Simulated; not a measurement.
# BSiH (singlet): one geometry, many settings at angle B2–Si1–H3 = 180.0°

Aim: run BSiH (singlet) at one geometry under a spread of methods and options, and see what each costs and gives.

Method: the settings change from run to run; program: unnamed code, Gaussian basis.

11 further runs of the same task are left out: 9 that didn't finish, 2 set aside as unsound or not needed.

## Step 1: The system

The geometry derives from a PBE0/def2-TZVP stationary point (not a proven minimum). One angle is set to the value named; bond lengths are kept.

3 atoms, charge 0, spin multiplicity 1.

Atoms are counted from 1 here; the program's logs count them from 0.

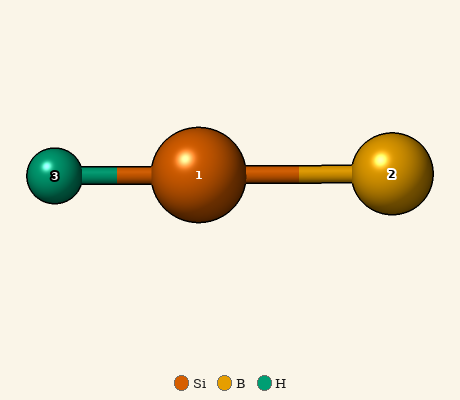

The geometry (silicon orange, boron amber, hydrogen teal); atoms are numbered from 1 in the order of the file.

## Step 2: MP2 on UHF/6-31G*

in.yaml reads:

```yaml
crystal:
  periodic: [false, false, false]
  atoms:
    - {symbol: Si, position_ang: [0.000000, 0.000000, 0.174230]}
    - {symbol: B, position_ang: [0.000000, 0.000000, -1.864326]}
    - {symbol: H, position_ang: [0.000000, 0.000000, 1.690095]}
basis:
  gaussian: {orbitals: "6-31G*"}
magnetization: {spin_polarized: true, initial_magnetization: 0}
correlation: {method: mp2, electrons: outside_noble_gas}
accuracy: high
output: {forces: true}
```

Run with:

```
> dft run in.yaml --threads 1 --pin off --events-out ev --progress --plain --max-ram 2393MiB
```

Log:

```text
Functional definition: HF
  name "HF"
  cite "Fock, Z. Phys. 61, 126 (1930) doi:10.1007/BF01340294"
  parent pbe
  exchange = exact_x
  correlation = 0
648 factors; integrals over basis functions are off by at most 3.2e-9 eV
mean field evaluation 1: about -8541.5489 eV, gradient 5.5e0 eV
mean field evaluation 2: about -8541.5653 eV, gradient 5.6e0 eV
mean field evaluation 4: about -8542.0425 eV, gradient 1.1e0 eV
mean field evaluation 8: about -8542.0782 eV, gradient 2.3e-1 eV
mean field evaluation 16: about -8542.0813 eV, gradient 1.1e-8 eV
mean field evaluation 32: about -8543.0404 eV, gradient 7.9e-1 eV
mean field evaluation 64: about -8542.9891 eV, gradient 6.6e-1 eV
mean field evaluation 96: about -8543.0534 eV, gradient 5.9e-2 eV
mean field evaluation 128: about -8541.7378 eV, gradient 4.9e0 eV
mean field evaluation 160: about -8542.9592 eV, gradient 1.5e-2 eV
mean field evaluation 192: about -8543.0007 eV, gradient 2.4e-8 eV
mean field evaluation 224: about -8542.9592 eV, gradient 3.3e-3 eV
mean field evaluation 256: about -8543.0524 eV, gradient 5.1e-2 eV
mean field evaluation 288: about -8543.0203 eV, gradient 1.2e0 eV
mean field evaluation 320: about -8542.9884 eV, gradient 7.1e-1 eV
mean field evaluation 352: about -8542.0813 eV, gradient 7.9e-8 eV
mean field -8543.05389522 eV, -313.9514399594 hartree, gradient 1.4e-8 eV, S^2 1.250037; 21 other end points of the search recorded, 0 dependent functions left out
6 core orbitals not correlated: weight in the atoms' cores, before any rotation towards them, 1.000 or more for the frozen orbitals, at most 0.000 for the correlated occupied ones
reference -8543.05389522 eV, -313.9514399594 hartree; 4, 4 occupied and 26, 26 virtual orbitals, 648 factors
second order -3.10115139 eV of doubles, -0.00000000 eV of singles
the calculation of the forces begins
WARN: the results are in doubt because the forces break the atoms' symmetry
Total energy: -8546.15504661 eV, -314.0654051708 hartree
Atom 0 at     0.000000     0.000000     0.174230 Å, force    -0.110774     0.000000     0.144897 eV/Å
Atom 1 at     0.000000     0.000000    -1.864326 Å, force     0.047242    -0.000000     0.010829 eV/Å
Atom 2 at     0.000000     0.000000     1.690095 Å, force     0.063532    -0.000000    -0.155725 eV/Å
Dipole moment:    -0.024822    -0.000000     0.483187 e Å
In doubt: the forces break the atoms' symmetry
```

Wall time 2.7 s (1 thread of Arm Neoverse V1, shared host).

From the report: ⟨S²⟩ of the determinant 1.250 (pure singlet: 0.00). The determinant is far from a pure spin state, so its energy mixes those of several spin states (harmless only where they are near-degenerate, as at dissociation). Mind the lines of doubt at the end of the log.

## Step 3: NEVPT4(SD)(2,5)/cc-pVDZ

in.yaml reads:

```yaml
crystal:
  periodic: [false, false, false]
  atoms:
    - {symbol: Si, position_ang: [0.000000, 0.000000, 0.174230]}
    - {symbol: B, position_ang: [0.000000, 0.000000, -1.864326]}
    - {symbol: H, position_ang: [0.000000, 0.000000, 1.690095]}
basis:
  gaussian: {orbitals: cc-pVDZ, point_charges: [{charge: 1.00, position_ang: [4.501, 0.698, 0.220]}]}
correlation: {method: fic_nevpt4_sd, electrons: outside_noble_gas, active_space: {window: {electrons: 2, orbitals: 5}, states: [{multiplicity: 1, weights: [0.5, 1]}, {multiplicity: 3, weights: [1]}], root: 0}}
scf: {lower_state_search: off}
```

The command is unchanged.

Log:

```text
Functional definition: HF
  name "HF"
  cite "Fock, Z. Phys. 61, 126 (1930) doi:10.1007/BF01340294"
  parent pbe
  exchange = exact_x
  correlation = 0
these checks for a lower state are left out or cut short: stability, starts, cluster_reference, orbital_swaps, neighbouring_geometries, increment
664 factors; integrals over basis functions are off by at most 2.3e-7 eV
mean field evaluation 1: about -8542.5500 eV, gradient 7.5e0 eV
mean field evaluation 2: about -8542.5508 eV, gradient 7.5e0 eV
mean field evaluation 4: about -8543.0081 eV, gradient 1.4e0 eV
mean field evaluation 8: about -8543.0400 eV, gradient 9.5e-2 eV
mean field -8543.04018513 eV, -313.9509361228 hartree, gradient 3.1e-6 eV, S^2 0.000000; 0 other end points of the search recorded, 0 dependent functions left out
reference -8543.04018513 eV, -313.9509361228 hartree; 10, 10 occupied and 27, 27 virtual orbitals, 664 factors
state -8543.61137254 eV, -313.9719268730 hartree
state -8543.57778859 eV, -313.9706926857 hartree
state -8543.61137254 eV, -313.9719268730 hartree; corrected -8548.27143457 eV, -314.1431809939 hartree
state -8543.57778859 eV, -313.9706926857 hartree; corrected -8548.23578710 eV, -314.1418709735 hartree
state -8544.21025595 eV, -313.9939354323 hartree
state -8544.21025595 eV, -313.9939354323 hartree; corrected -8548.87606199 eV, -314.1654006419 hartree
Total energy: -8548.27143457 eV, -314.1431809939 hartree
Checks for a lower state left out: stability, starts, cluster_reference, orbital_swaps, neighbouring_geometries, increment
```

Run time: 1.4 s. Hardware: 1 thread of Arm Neoverse V1, shared host.

From the report: 25 determinants; active occupations (of the averaged states) 1.11, 0.84, 0.03, 0.02, 0.00.

## Step 4: CASSCF(2,10)/6-31G

in.yaml reads:

```yaml
crystal:
  periodic: [false, false, false]
  atoms:
    - {symbol: Si, position_ang: [0.000000, 0.000000, 0.174230]}
    - {symbol: B, position_ang: [0.000000, 0.000000, -1.864326]}
    - {symbol: H, position_ang: [0.000000, 0.000000, 1.690095]}
basis:
  gaussian: {orbitals: 6-31G}
correlation: {active_space: {window: {electrons: 2, orbitals: 10}}}
```

Same command.

Log:

```text
Functional definition: HF
  name "HF"
  cite "Fock, Z. Phys. 61, 126 (1930) doi:10.1007/BF01340294"
  parent pbe
  exchange = exact_x
  correlation = 0
298 factors; integrals over basis functions are off by at most 1.9e-4 eV
mean field evaluation 1: about -8541.0877 eV, gradient 6.9e0 eV
mean field evaluation 2: about -8541.0890 eV, gradient 6.9e0 eV
mean field evaluation 4: about -8541.4923 eV, gradient 1.3e0 eV
mean field evaluation 8: about -8541.5260 eV, gradient 2.9e-3 eV
mean field evaluation 16: about -8537.8762 eV, gradient 1.2e0 eV
mean field evaluation 32: about -8539.4869 eV, gradient 4.4e0 eV
mean field -8541.52598565 eV, -313.8952903185 hartree, gradient 2.3e-6 eV, S^2 0.000000; 5 other end points of the search recorded, 0 dependent functions left out
reference -8541.52598565 eV, -313.8952903185 hartree; 10, 10 occupied and 14, 14 virtual orbitals, 298 factors
state -8542.55710935 eV, -313.9331834153 hartree
the orbitals are reached from a further start. From the first start the search ends at -8542.24477870 eV, -313.9217054758 hartree
Total energy: -8542.55710935 eV, -313.9331834153 hartree
```

Run time: 6.5 s. Hardware: 1 thread of Arm Neoverse V1, shared host.

From the report: 100 determinants; active occupations 1.86, 0.08, 0.04, 0.01, 0.00, 0.00, 0.00, 0.00, 0.00, 0.00.

## Step 5: NEVPT4(SD)(10,5)/6-31G

Changes to in.yaml since step 4:

```diff
@@ -8,2 +8,2 @@
   gaussian: {orbitals: 6-31G}
-correlation: {active_space: {window: {electrons: 2, orbitals: 10}}}
+correlation: {method: fic_nevpt4_sd, electrons: all, active_space: {window: {electrons: 10, orbitals: 5}}}
```

Launched as before.

Log:

```text
Functional definition: HF
  name "HF"
  cite "Fock, Z. Phys. 61, 126 (1930) doi:10.1007/BF01340294"
  parent pbe
  exchange = exact_x
  correlation = 0
298 factors; integrals over basis functions are off by at most 1.9e-4 eV
mean field evaluation 1: about -8541.0877 eV, gradient 6.9e0 eV
mean field evaluation 2: about -8541.0890 eV, gradient 6.9e0 eV
mean field evaluation 4: about -8541.4923 eV, gradient 1.3e0 eV
mean field evaluation 8: about -8541.5260 eV, gradient 2.9e-3 eV
mean field evaluation 16: about -8537.8762 eV, gradient 1.2e0 eV
mean field evaluation 32: about -8539.4869 eV, gradient 4.4e0 eV
mean field -8541.52598565 eV, -313.8952903185 hartree, gradient 2.3e-6 eV, S^2 0.000000; 5 other end points of the search recorded, 0 dependent functions left out; unrestricted orbitals would lower it
reference -8541.52598565 eV, -313.8952903185 hartree; 10, 10 occupied and 14, 14 virtual orbitals, 298 factors
state -8541.52598565 eV, -313.8952903185 hartree
state -8541.52598565 eV, -313.8952903185 hartree; corrected -8544.60160940 eV, -314.0083174063 hartree
WARN: 5 active orbitals are nearly empty or full. The corrections depend on them more than the energy does, and are more stable in an active space without them
Total energy: -8544.60160940 eV, -314.0083174063 hartree
```

It took 0.9 s on 1 thread of Arm Neoverse V1, shared host.

From the report: 1 determinant; active occupations 2.00, 2.00, 2.00, 2.00, 2.00. The report marks this result as in doubt.

## Step 6: MRCISD+Q(8,7)/6-31G

Changes to in.yaml since step 5:

```diff
@@ -8,2 +8,2 @@
   gaussian: {orbitals: 6-31G}
-correlation: {method: fic_nevpt4_sd, electrons: all, active_space: {window: {electrons: 10, orbitals: 5}}}
+correlation: {method: fic_mrcisd_q, electrons: valence, active_space: {window: {electrons: 8, orbitals: 7}}}
```

The command is unchanged.

Log:

```text
Functional definition: HF
  name "HF"
  cite "Fock, Z. Phys. 61, 126 (1930) doi:10.1007/BF01340294"
  parent pbe
  exchange = exact_x
  correlation = 0
298 factors; integrals over basis functions are off by at most 1.9e-4 eV
mean field evaluation 1: about -8541.0877 eV, gradient 6.9e0 eV
mean field evaluation 2: about -8541.0890 eV, gradient 6.9e0 eV
mean field evaluation 4: about -8541.4923 eV, gradient 1.3e0 eV
mean field evaluation 8: about -8541.5260 eV, gradient 2.9e-3 eV
mean field evaluation 16: about -8537.8762 eV, gradient 1.2e0 eV
mean field evaluation 32: about -8539.4869 eV, gradient 4.4e0 eV
mean field -8541.52598565 eV, -313.8952903185 hartree, gradient 2.3e-6 eV, S^2 0.000000; 5 other end points of the search recorded, 0 dependent functions left out; unrestricted orbitals would lower it
reference -8541.52598565 eV, -313.8952903185 hartree; 10, 10 occupied and 14, 14 virtual orbitals, 298 factors
state -8543.53269195 eV, -313.9690354147 hartree
contracted CI cycle   1: correlation 0.00000000 eV, 0.0000000000 hartree, residual 7.64e0 eV
contracted CI cycle   2: correlation -1.38853154 eV, -0.0510275927 hartree, residual 1.93e0 eV
contracted CI cycle   3: correlation -1.48507221 eV, -0.0545753970 hartree, residual 5.97e-1 eV
contracted CI cycle   4: correlation -1.49664963 eV, -0.0550008593 hartree, residual 2.90e-1 eV
contracted CI cycle   5: correlation -1.49961432 eV, -0.0551098099 hartree, residual 1.62e-1 eV
contracted CI cycle   6: correlation -1.50081826 eV, -0.0551540536 hartree, residual 1.19e-1 eV
contracted CI cycle   7: correlation -1.50150585 eV, -0.0551793221 hartree, residual 8.80e-2 eV
contracted CI cycle   8: correlation -1.50181767 eV, -0.0551907813 hartree, residual 4.83e-2 eV
contracted CI cycle   9: correlation -1.50189628 eV, -0.0551936702 hartree, residual 2.29e-2 eV
contracted CI cycle  10: correlation -1.50191417 eV, -0.0551943279 hartree, residual 1.09e-2 eV
contracted CI cycle  11: correlation -1.50191746 eV, -0.0551944486 hartree, residual 3.87e-3 eV
contracted CI cycle  12: correlation -1.50191782 eV, -0.0551944619 hartree, residual 1.16e-3 eV
state -8543.53269195 eV, -313.9690354147 hartree; corrected -8545.11136699 eV, -314.0270506524 hartree
state -8543.32939174 eV, -313.9615642697 hartree
contracted CI cycle   1: correlation 0.00000000 eV, 0.0000000000 hartree, residual 7.42e0 eV
contracted CI cycle   2: correlation -1.41205168 eV, -0.0518919422 hartree, residual 2.12e0 eV
contracted CI cycle   3: correlation -1.55183145 eV, -0.0570287540 hartree, residual 9.35e-1 eV
contracted CI cycle   4: correlation -1.57924789 eV, -0.0580362895 hartree, residual 4.89e-1 eV
contracted CI cycle   5: correlation -1.58661819 eV, -0.0583071430 hartree, residual 2.48e-1 eV
contracted CI cycle   6: correlation -1.58854703 eV, -0.0583780264 hartree, residual 1.09e-1 eV
contracted CI cycle   7: correlation -1.58889874 eV, -0.0583909517 hartree, residual 4.46e-2 eV
contracted CI cycle   8: correlation -1.58895901 eV, -0.0583931664 hartree, residual 1.86e-2 eV
contracted CI cycle   9: correlation -1.58896950 eV, -0.0583935522 hartree, residual 7.37e-3 eV
contracted CI cycle  10: correlation -1.58897108 eV, -0.0583936103 hartree, residual 3.12e-3 eV
contracted CI cycle  11: correlation -1.58897138 eV, -0.0583936213 hartree, residual 1.48e-3 eV
contracted CI cycle  12: correlation -1.58897146 eV, -0.0583936241 hartree, residual 7.45e-4 eV
state -8543.32939174 eV, -313.9615642697 hartree; corrected -8545.02092343 eV, -314.0237269127 hartree
state -8543.53269195 eV, -313.9690354147 hartree; corrected -8545.11136699 eV, -314.0270506524 hartree
Total energy: -8545.11136699 eV, -314.0270506524 hartree
```

Wall time 7 s (1 thread of Arm Neoverse V1, shared host).

From the report: 321 determinants; active occupations 2.00, 1.97, 1.91, 1.86, 0.11, 0.09, 0.07.

(Part 1 of 2 ends here.)
